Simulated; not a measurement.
# Ge2Sb2Te5: relaxing cell and atoms and phonons

The task, for Ge2Sb2Te5: 2 runs in a chain (relaxing cell and atoms and phonons).

Method: DFT PBE+D3(BJ), scalar-relativistic, plane waves, PAW.

## (1) Starting point

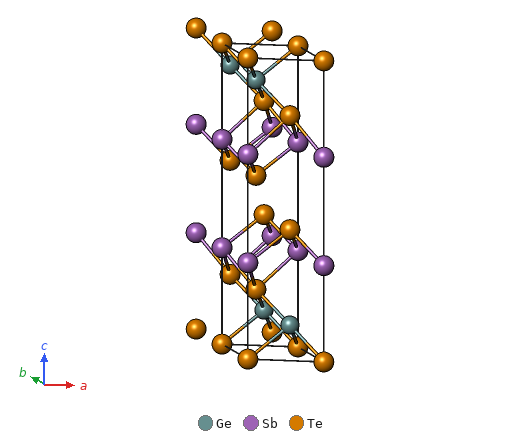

Start, viewed slightly off an axis; germanium teal, antimony purple, tellurium orange. 1×2×1 cells are drawn. Atoms on the faces are drawn again on the opposite ones.

Structure file:

```
CELL_PARAMETERS angstrom
4.29406 0.00000 0.00000
-2.14703 3.71877 0.00000
0.00000 0.00000 17.10135
ATOMIC_POSITIONS crystal
Ge 0.33333 0.66667 0.89711
Ge 0.66667 0.33333 0.10290
Sb 0.00000 0.00000 0.67993
Sb 0.00000 0.00000 0.32007
Te 0.00000 0.00000 0.00000
Te 0.66667 0.33333 0.79846
Te 0.33333 0.66667 0.20154
Te 0.33333 0.66667 0.58011
Te 0.66667 0.33333 0.41989
```

The structure rests on an entry of the Materials Project (structure only); cell or positions may have been set otherwise for this series.

## (2) Relaxing cell and atoms: Ge2Sb2Te5, no spin

The input, input.yaml:

```yaml
crystal:
  lattice:
    - [4.2940644248, 0.0, 0.0]
    - [-2.1470322124, 3.7187688774, 0.0]
    - [0.0, 0.0, 17.101346]
  atoms:
    - { symbol: Ge, position: [0.33333333, 0.66666667, 0.897105] }
    - { symbol: Ge, position: [0.66666667, 0.33333333, 0.102895] }
    - { symbol: Sb, position: [0.0, 0.0, 0.679932] }
    - { symbol: Sb, position: [0.0, 0.0, 0.320068] }
    - { symbol: Te, position: [0.0, 0.0, 0.0] }
    - { symbol: Te, position: [0.66666667, 0.33333333, 0.798458] }
    - { symbol: Te, position: [0.33333333, 0.66666667, 0.201542] }
    - { symbol: Te, position: [0.33333333, 0.66666667, 0.580108] }
    - { symbol: Te, position: [0.66666667, 0.33333333, 0.419892] }
scf:
  occupations: { method: gaussian, width: 0.05 }
output:
  forces: true
  stress: true
hamiltonian:
  xc: pbe
  dispersion: d3bj
kpoints:
  mp_grid: { grid: [10, 10, 2] }
relax:
  f_tol: 0.002
  cell: { stress_tol: 0.02 }
```

On the command line:

```bash
$ dft run input.yaml --threads 8 --pin off --max-ram 20480MiB --backend cpu --events-out ev --progress --plain --runs-dir out
```

Log:

```text
Warning: RAYON_NUM_THREADS=8 ignored (pool sized by the plan → 8); use --threads N
Engine: dft, x86_64-unknown-linux-gnu
Pseudopotentials: kind: paw
Pseudopotential: Ge, paw, valence charge 14, recommended cutoff 420 eV (normal), Ge.paw
Pseudopotential: Sb, paw, valence charge 15, recommended cutoff 420 eV (normal), Sb.paw
Pseudopotential: Te, paw, valence charge 16, recommended cutoff 420 eV (normal), Te.paw
Functional definition: PBE
  parameter kappa = 0.804
  parameter beta = 0.06672455060314922
  exchange = pbe_x(kappa = kappa, mu = beta*pi^2/3)
  correlation = pbe_c(beta = beta)
Crystal: 9 atoms, lattice volume = 273.085 Å³
Basis set: ecut = 420 eV, 5295 PW (Γ), exchange–correlation on 60×60×240 points (8 copies of the dense FFT grid, shifted against one another)
Bands: 83, of which v1, the nominal top of the filled ones, is band 69 counted from 1 (68 counted from 0)
Symmetry: 12 space group operations
Space group: P-3m1 (ITA 164), of the structure as read, at distance tolerance 6.5e-5 Å
k-points: 28 of 200
Non-local potential: Ge, projectors of the file, l = 0: 2, l = 1: 2, l = 2: 3, l = 3: 1
Non-local potential: Sb, projectors of the file, l = 0: 2, l = 1: 2, l = 2: 2, l = 3: 2
Non-local potential: Te, projectors of the file, l = 0: 2, l = 1: 2, l = 2: 2, l = 3: 2
PAW form: soft (Blöchl's): semilocal exchange-correlation on the pseudo side does not see the compensation charge
PAW one-centre angular grid: Ge, 590 points (default); XC on 64 Gauss nodes
PAW one-centre angular grid: Sb, 590 points (default); XC on 64 Gauss nodes
PAW one-centre angular grid: Te, 590 points (default); XC on 64 Gauss nodes
Initial density: superposition of atomic densities (neutral atoms: chi_scale 0, normalization atom), corrected by the library's trained network
Initial wavefunctions: pseudopotential atomic-orbital guess
Functional: x = pbe(κ = 0.804, μ = 0.2195149727645171), c = pbe(β = 0.06672455060314922)
SCF iter   1: F=—  HF=-56463.415619 eV  |F-HF|=—  |Δ(HF+E_count)|=         —  Δρ=1.42e-3  dr2=1.08e-1  ethr=1.77e-3  ⟨swp⟩=6.4  Hψ=8793  notcnv=0  defer=19
preconditioner: auto → Resta (q_TF=auto, 2.435 Å⁻¹)  ε∞=4.6  [insulator: Δε(μ)=0.262 eV  Ē_g=8.222 eV  σ=0.050 eV  W_gap=1.00  n_scr=66 (ndim 8)  ℏωp=15.6 eV  f_vac=0.012  D(μ)=0.00/eV (n_scr^D=0)  ε∞_Penn≈4.6]
SCF iter   2: F=—  HF=-56463.414181 eV  |F-HF|=—  |Δ(HF+E_count)|=   1.44e-3  Δρ=1.69e-3  dr2=1.87e-1  ethr=7.80e-5  ⟨swp⟩=2.3  Hψ=3238  notcnv=0  defer=178
SCF iter   3: F=—  HF=-56463.405067 eV  |F-HF|=—  |Δ(HF+E_count)|=   9.11e-3  Δρ=5.35e-4  dr2=1.85e-3  ethr=7.80e-5  ⟨swp⟩=2.0  Hψ=2422  notcnv=0  defer=178
SCF iter   4: F=—  HF=-56463.405300 eV  |F-HF|=—  |Δ(HF+E_count)|=   2.32e-4  Δρ=2.10e-4  dr2=1.91e-4  ethr=1.34e-6  ⟨swp⟩=2.0  Hψ=2646  notcnv=0  defer=178
SCF iter   5: F=—  HF=-56463.405335 eV  |F-HF|=—  |Δ(HF+E_count)|=   3.48e-5  Δρ=6.86e-5  dr2=1.30e-5  ethr=1.38e-7  ⟨swp⟩=2.0  Hψ=2805  notcnv=0  defer=178
SCF iter   6: F=—  HF=-56463.405173 eV  |F-HF|=—  |Δ(HF+E_count)|=   1.62e-4  Δρ=2.47e-5  dr2=2.71e-6  ethr=9.43e-9  ⟨swp⟩=2.0  Hψ=4248  notcnv=0  defer=178
SCF iter   7: F=—  HF=-56463.405174 eV  |F-HF|=—  |Δ(HF+E_count)|=   1.52e-6  Δρ=8.43e-6  dr2=3.08e-7  ethr=1.96e-9  ⟨swp⟩=2.0  Hψ=2792  notcnv=0  defer=178
SCF iter   8: F=-56463.405175 eV  HF=-56463.405175 eV  |F-HF|=1.33e-8  |Δ(HF+E_count)|=   3.82e-7  Δρ=2.75e-6  dr2=3.13e-8  ethr=7.25e-11  ⟨swp⟩=5.0  Hψ=7932  notcnv=0
WARN: dispersion: an atom stands within reach of a switch of its C6 between two reference coordination numbers of its element: through that C6 alone, e_disp changes by 0.025 eV or more while the distances to its neighbours run over a stretch of 0.05 Å that contains this geometry (sites counted from 0 in the run's list of atoms or, in a supercell that it derives, in that cell's: here a list of 9) — site 0 (Ge): coordination number 3.678 (about 3.28 to 4.08 with every neighbour 0.05 Å farther or nearer), switch near 3.408 between the references 3.897 (weight 0.89) and 2.919 (weight 0.11), e_disp changing by some 0.05 eV; site 1 (Ge): coordination number 3.678 (about 3.28 to 4.08 with every neighbour 0.05 Å farther or nearer), switch near 3.408 between the references 3.897 (weight 0.89) and 2.919 (weight 0.11), e_disp changing by some 0.05 eV; some 0.10 eV in sum. This is how the published method behaves, and the energy and the forces stay consistent. Where you compare this geometry's total energy with another's, compare their components.e_disp too, and, where the geometries are yours to choose, keep both on one side of the switch, which a site's coordination number tells: a relaxation that ends in reach of it can search the other side under relax.adjacent_minimum: search, except where no move that the cell, the constraints and the symmetry allow carries the atom there
SCF 1 converged in 8 iterations: F = -56463.405175 eV  dr2 = 3.13e-8
relax step   1: F+E_penalty+E_count = -56463.40517460 eV  Δ(F+E_penalty+E_count) = +0.000e0 eV  max|allowed force component| = 9.117e-2 eV/Å  Δτ_max = 0.0000 Å  P = -1.398 GPa  Ω = 273.085 Å³  (8 SCF iters, dr2 threshold 1.00e-7 eV, accepted)
Crystal: 9 atoms, lattice volume = 259.932 Å³
Basis set: ecut = 420 eV, 5055 PW (Γ), exchange–correlation on 60×60×240 points (8 copies of the dense FFT grid, shifted against one another)
Initial density: handed on by an earlier stage of this run
Initial wavefunctions: those handed on with the density
iter 1 solved again at ethr=1.14e-5 eV; its pass at ethr=3.10e-3 eV (dr2=1.57e-2 eV) is discarded
SCF iter   1: F=—  HF=-56463.461626 eV  |F-HF|=—  |Δ(HF+E_count)|=         —  Δρ=1.59e-3  dr2=1.55e-2  ethr=1.14e-5  ⟨swp⟩=2.9  Hψ=11117  notcnv=0
preconditioner: auto → Resta (q_TF=auto, 2.455 Å⁻¹)  ε∞=4.6  [insulator: Δε(μ)=0.122 eV  Ē_g=8.444 eV  σ=0.050 eV  W_gap=0.91  n_scr=66 (ndim 8)  ℏωp=16.0 eV  f_vac=0.007  D(μ)=0.07/eV (n_scr^D=0)  ε∞_Penn≈4.6]
SCF iter   2: F=—  HF=-56463.459701 eV  |F-HF|=—  |Δ(HF+E_count)|=   1.93e-3  Δρ=1.01e-3  dr2=5.46e-3  ethr=1.13e-5  ⟨swp⟩=1.0  Hψ=2324  notcnv=0
SCF iter   3: F=—  HF=-56463.458741 eV  |F-HF|=—  |Δ(HF+E_count)|=   9.60e-4  Δρ=2.08e-4  dr2=6.78e-4  ethr=3.95e-6  ⟨swp⟩=2.0  Hψ=2804  notcnv=0
SCF iter   4: F=—  HF=-56463.458614 eV  |F-HF|=—  |Δ(HF+E_count)|=   1.27e-4  Δρ=7.68e-5  dr2=2.92e-5  ethr=4.91e-7  ⟨swp⟩=1.7  Hψ=2417  notcnv=0
SCF iter   5: F=—  HF=-56463.458633 eV  |F-HF|=—  |Δ(HF+E_count)|=   1.89e-5  Δρ=2.50e-5  dr2=2.02e-6  ethr=2.11e-8  ⟨swp⟩=2.0  Hψ=3144  notcnv=0
SCF iter   6: F=-56463.458634 eV  HF=-56463.458635 eV  |F-HF|=2.61e-7  |Δ(HF+E_count)|=   1.52e-6  Δρ=9.26e-6  dr2=2.66e-7  ethr=6.52e-10  ⟨swp⟩=5.0  Hψ=7773  notcnv=0
SCF 2 converged in 6 iterations: F = -56463.458634 eV  dr2 = 2.66e-7
relax step   2: F+E_penalty+E_count = -56463.45863430 eV  Δ(F+E_penalty+E_count) = -5.346e-2 eV  max|allowed force component| = 2.541e-1 eV/Å  Δτ_max = 0.0415 Å  P = +0.468 GPa  Ω = 259.932 Å³  energy of the carried Pulay correction = +2.226e-3 eV  (6 SCF iters, dr2 threshold 9.00e-7 eV, accepted)
Crystal: 9 atoms, lattice volume = 261.124 Å³
Basis set: ecut = 420 eV, 5079 PW (Γ), exchange–correlation on 60×60×240 points (8 copies of the dense FFT grid, shifted against one another)
iter 1 solved again at ethr=1.14e-5 eV; its pass at ethr=3.10e-3 eV (dr2=1.57e-2 eV) is discarded
SCF iter   1: F=—  HF=-56463.473038 eV  |F-HF|=—  |Δ(HF+E_count)|=         —  Δρ=9.08e-4  dr2=1.70e-2  ethr=1.14e-5  ⟨swp⟩=2.4  Hψ=9229  notcnv=0
preconditioner: auto → Resta (q_TF=auto, 2.453 Å⁻¹)  ε∞=4.6  [insulator: Δε(μ)=0.110 eV  Ē_g=8.422 eV  σ=0.050 eV  W_gap=0.88  n_scr=66 (ndim 8)  ℏωp=15.9 eV  f_vac=0.009  D(μ)=0.09/eV (n_scr^D=0)  ε∞_Penn≈4.6]
SCF iter   2: F=—  HF=-56463.472264 eV  |F-HF|=—  |Δ(HF+E_count)|=   7.74e-4  Δρ=4.63e-4  dr2=5.58e-4  ethr=1.14e-5  ⟨swp⟩=1.0  Hψ=2324  notcnv=0
SCF iter   3: F=—  HF=-56463.472148 eV  |F-HF|=—  |Δ(HF+E_count)|=   1.16e-4  Δρ=2.40e-4  dr2=1.61e-4  ethr=4.05e-7  ⟨swp⟩=1.3  Hψ=2383  notcnv=0
SCF iter   4: F=—  HF=-56463.472163 eV  |F-HF|=—  |Δ(HF+E_count)|=   1.44e-5  Δρ=2.72e-5  dr2=2.39e-6  ethr=1.17e-7  ⟨swp⟩=2.0  Hψ=2837  notcnv=0
iter 5 did not close the SCF: its close was put off for the readings that it lacked (scf_convergence_deferred on its scf_iter line)
SCF iter   5: F=-56463.472164 eV  HF=-56463.472164 eV  |F-HF|=1.06e-7  |Δ(HF+E_count)|=   9.35e-7  Δρ=1.13e-5  dr2=4.55e-7  ethr=1.73e-9  ⟨swp⟩=2.8  Hψ=4521  notcnv=0
SCF iter   6: F=-56463.472164 eV  HF=-56463.472164 eV  |F-HF|=4.29e-8  |Δ(HF+E_count)|=   1.48e-7  Δρ=4.68e-6  dr2=5.92e-8  ethr=3.29e-10  ⟨swp⟩=2.1  Hψ=7618  notcnv=0
SCF 3 converged in 6 iterations: F = -56463.472164 eV  dr2 = 5.92e-8
relax step   3: F+E_penalty+E_count = -56463.47216385 eV  Δ(F+E_penalty+E_count) = -1.353e-2 eV  max|allowed force component| = 3.961e-2 eV/Å  Δτ_max = 0.0597 Å  P = +0.064 GPa  Ω = 261.124 Å³  energy of the carried Pulay correction = +2.020e-3 eV  (6 SCF iters, dr2 threshold 9.00e-7 eV, accepted)
[... 10 lines left out ...]
relax step   4: F+E_penalty+E_count = -56463.47280980 eV  Δ(F+E_penalty+E_count) = -6.460e-4 eV  max|allowed force component| = 2.680e-2 eV/Å  Δτ_max = 0.0234 Å  P = -0.122 GPa  Ω = 262.003 Å³  energy of the carried Pulay correction = +1.868e-3 eV  (6 SCF iters, dr2 threshold 9.81e-8 eV, accepted)
[... 12 lines left out ...]
relax step   5: F+E_penalty+E_count = -56463.47339485 eV  Δ(F+E_penalty+E_count) = -5.850e-4 eV  max|allowed force component| = 1.680e-2 eV/Å  Δτ_max = 0.0054 Å  P = +0.055 GPa  Ω = 260.986 Å³  energy of the carried Pulay correction = +2.044e-3 eV  (6 SCF iters, dr2 threshold 7.21e-8 eV, accepted)
[... 11 lines left out ...]
relax step   6: F+E_penalty+E_count = -56463.47343237 eV  Δ(F+E_penalty+E_count) = -3.752e-5 eV  max|allowed force component| = 7.391e-4 eV/Å  Δτ_max = 0.0050 Å  P = -0.002 GPa  Ω = 261.325 Å³  energy of the carried Pulay correction = +1.985e-3 eV  (6 SCF iters, dr2 threshold 1.76e-8 eV, accepted)
Initial wavefunctions: pseudopotential atomic-orbital guess (no wavefunctions were taken with the density)
iter 1 solved again at ethr=1.73e-7 eV; its pass at ethr=3.10e-3 eV (dr2=2.38e-4 eV) is discarded
SCF iter   1: F=—  HF=-56463.471508 eV  |F-HF|=—  |Δ(HF+E_count)|=         —  Δρ=3.68e-5  dr2=5.04e-7  ethr=1.73e-7  ⟨swp⟩=3.8  Hψ=15449  notcnv=0
preconditioner: auto → Resta (q_TF=auto, 2.453 Å⁻¹)  ε∞=4.6  [insulator: Δε(μ)=0.115 eV  Ē_g=8.416 eV  σ=0.050 eV  W_gap=0.89  n_scr=66 (ndim 8)  ℏωp=15.9 eV  f_vac=0.009  D(μ)=0.08/eV (n_scr^D=0)  ε∞_Penn≈4.6]
SCF iter   2: F=—  HF=-56463.471385 eV  |F-HF|=—  |Δ(HF+E_count)|=   1.23e-4  Δρ=2.04e-5  dr2=2.34e-7  ethr=3.65e-10  ⟨swp⟩=2.3  Hψ=4288  notcnv=0
SCF iter   3: F=—  HF=-56463.471386 eV  |F-HF|=—  |Δ(HF+E_count)|=   3.65e-7  Δρ=5.44e-6  dr2=2.37e-8  ethr=1.70e-10  ⟨swp⟩=2.0  Hψ=4256  notcnv=0
SCF iter   4: F=—  HF=-56463.471386 eV  |F-HF|=—  |Δ(HF+E_count)|=   1.96e-8  Δρ=1.36e-6  dr2=2.76e-9  ethr=1.72e-11  ⟨swp⟩=2.0  Hψ=3276  notcnv=0
SCF iter   5: F=—  HF=-56463.471386 eV  |F-HF|=—  |Δ(HF+E_count)|=  1.89e-10  Δρ=1.73e-7  dr2=1.52e-10  ethr=2.00e-12  ⟨swp⟩=2.0  Hψ=3278  notcnv=0
SCF iter   6: F=—  HF=-56463.471386 eV  |F-HF|=—  |Δ(HF+E_count)|=  7.28e-11  Δρ=8.14e-8  dr2=2.73e-11  ethr=1.00e-12  ⟨swp⟩=1.0  Hψ=2324  notcnv=0
SCF iter   7: F=-56463.471386 eV  HF=-56463.471386 eV  |F-HF|=7.28e-12  |Δ(HF+E_count)|=  7.28e-12  Δρ=2.69e-8  dr2=2.07e-12  ethr=1.00e-12  ⟨swp⟩=6.0  Hψ=8628  notcnv=0
SCF 7 converged in 7 iterations: F = -56463.471386 eV  dr2 = 2.07e-12
relax step   7: F+E_penalty+E_count = -56463.47138585 eV  Δ(F+E_penalty+E_count) = +2.047e-3 eV  max|allowed force component| = 7.152e-4 eV/Å  Δτ_max = 0.0000 Å  P = -0.000 GPa  Ω = 261.325 Å³  stress off target by 3.99e-3 GPa  SCF on the basis re-selected at this cell (its energy is not comparable with the rows above)  (7 SCF iters)
basis re-selected at this cell: Δ(F+E_penalty+E_count) = +2.047e-3 eV, ΔP = +0.001 GPa vs the last step (what re-selecting the basis moved, of the pressure what is left beyond the Pulay correction that the steps carried, after the strain that the cell walked since its last selection, with what the two solves' SCF thresholds leave and, on support functions, any second-order correction that the steps lacked; it is no measure of the basis error at this ecutwfc). This SCF's stress stands 3.99e-3 GPa from its target on what of the cell is left free (relax.cell.stress_tol is 2.00e-2 GPa) and its largest allowed force component is 7.15e-4 eV/Å (relax.f_tol is 2.00e-3 eV/Å): within both
SCF converged after 7 iterations
Free energy (F): -56463.471386 eV
Harris-Foulkes:  -56463.471386 eV  (|F-HF|=7.28e-12)
Internal energy: -56463.471282 eV  (E = F + TS)
E sigma→0 (E₀):  -56463.471334 eV
Entropy (-TS):   -0.000104 eV (-0.012 meV/atom)
Fermi energy:    10.010091 eV
--- Per-component energies (eV) ---
  E_band       = -1857.168425
  E_kinetic    = 1535.387299
  E_local      = -14340.843251  (includes V_loc(G=0)·N_el)
  E_nonlocal   = -1.093983
  E_hartree    = 7641.008540
  E_xc         = -1050.032953
  E_vxc        = -842.543213  (∫ρ·V_xc dr)
  E_paw        = -36488.870289  (= ΣΔE_a)
  E_vpaw       = -3490.092069  (= ΣTr[D̂ρ^β])
  E_aug_tail   = -0.000372  (compensation charges beyond the density's cutoff)
  E_ewald      = -13755.132149
  E_disp       = -3.894124  (pairwise vdW)
  E_smearing   = -0.000104  (= −TS)
  E_closure    = 0.000000  (closes the sum)
  Σ components = -56463.471386   (vs F -56463.471386, Δ=0.00e0)
--- Forces (eV/Å), atoms counted from 1 ---
  atom   1  Ge     0.00000000     0.00000000     0.00056453
  atom   2  Ge     0.00000000    -0.00000000    -0.00056453
  atom   3  Sb     0.00000000     0.00000000    -0.00071515
  atom   4  Sb     0.00000000    -0.00000000     0.00071515
  atom   5  Te     0.00000000    -0.00000000     0.00000000
  atom   6  Te    -0.00000000    -0.00000000    -0.00039793
  atom   7  Te     0.00000000     0.00000000     0.00039793
  atom   8  Te    -0.00000000    -0.00000000    -0.00009939
  atom   9  Te     0.00000000     0.00000000     0.00009939
  max |Σ_I F_I| component: 1.16e-17 eV/Å
--- Stress (GPa, compression-positive) ---
       -0.002599      -0.000000       0.000000
       -0.000000      -0.002599       0.000000
        0.000000       0.000000       0.003991
  P = ⅓ Tr σ = -0.0004 GPa (-0.004 kbar)
--- Relaxed structure (6 steps of the walk, 6 accepted, 1 SCFs on fresh bases) ---
  F+E_penalty+E_count = -56463.47138585 eV   max|allowed force component| = 7.152e-4 eV/Å   (the final SCF, on the basis selected at the relaxed cell)
  cell:  # Å, volume = 261.3247 Å³
    - [4.231849667645301, -1.6316224242238813e-32, 6.628466098409516e-33]
    - [-2.1159248338226506, 3.6648893171775643, 6.262700215969936e-32]
    - [2.0983206957881936e-32, 3.032411844235841e-31, 16.849592397751213]
  atoms:
    - { symbol: Ge, position: [0.3333333333333333, 0.6666666666666666, 0.8991738452423499] }
    - { symbol: Ge, position: [0.6666666666666666, 0.3333333333333333, 0.10082615475765018] }
    - { symbol: Sb, position: [1.7736621762433688e-33, 2.4933263399863185e-33, 0.681648201958037] }
    - { symbol: Sb, position: [-5.872396346375907e-34, -2.676987074328983e-33, 0.31835179804196295] }
    - { symbol: Te, position: [-2.06822073969585e-34, -2.493566105958041e-35, 5.635435154820924e-21] }
    - { symbol: Te, position: [0.6666666666666666, 0.3333333333333333, 0.8005631409912694] }
    - { symbol: Te, position: [0.3333333333333333, 0.6666666666666666, 0.19943685900873043] }
    - { symbol: Te, position: [0.3333333333333333, 0.6666666666666666, 0.5790719872128064] }
    - { symbol: Te, position: [0.6666666666666666, 0.3333333333333333, 0.42092801278719333] }
```

It took 61 s on 8 threads of AMD EPYC (Zen 3), shared host; peak memory 1.6 GiB.

Relaxation path:

```csv
step,energy from step 1 (eV/cell),largest force component (eV/Å),pressure (GPa),volume (Å³)
1,0.0000,0.0912,-1.40,273.09
2,-0.0535,0.2541,0.47,259.93
3,-0.0670,0.0396,0.06,261.12
4,-0.0676,0.0268,-0.12,262.00
5,-0.0682,0.0168,0.06,260.99
6,-0.0683,0.0007,0.00,261.32
7,-0.0662,0.0007,0.00,261.32
```

Step 1 is the start. Step 7 repeats the geometry before it on a plane-wave basis chosen anew for that cell, so its energy need not be comparable with the rows above.

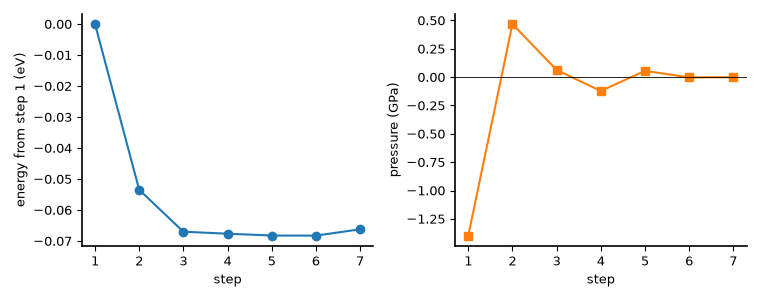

Energy and pressure along the relaxation.

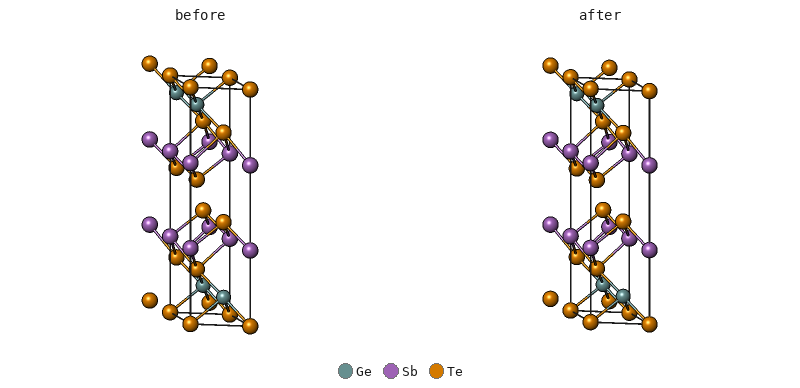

The structure before (left) and after (right) the relaxation, drawn at the same scale.

|  | before | after | change |
| --- | --- | --- | --- |
| a (Å) | 4.294 | 4.232 | -1.4 % |
| b (Å) | 4.294 | 4.232 | -1.4 % |
| c (Å) | 17.101 | 16.850 | -1.5 % |
| volume (Å³/atom) | 30.34 | 29.04 | -4.3 % |
| shortest distance (Å) | 2.999 | 2.955 | -1.5 % |
| space group (0.01 Å) | P-3m1 | P-3m1 | same |

Forces and stress were held to the start's 12 operations: a distortion of lower symmetry was not tested.

(Part 1 of 2 ends here.)
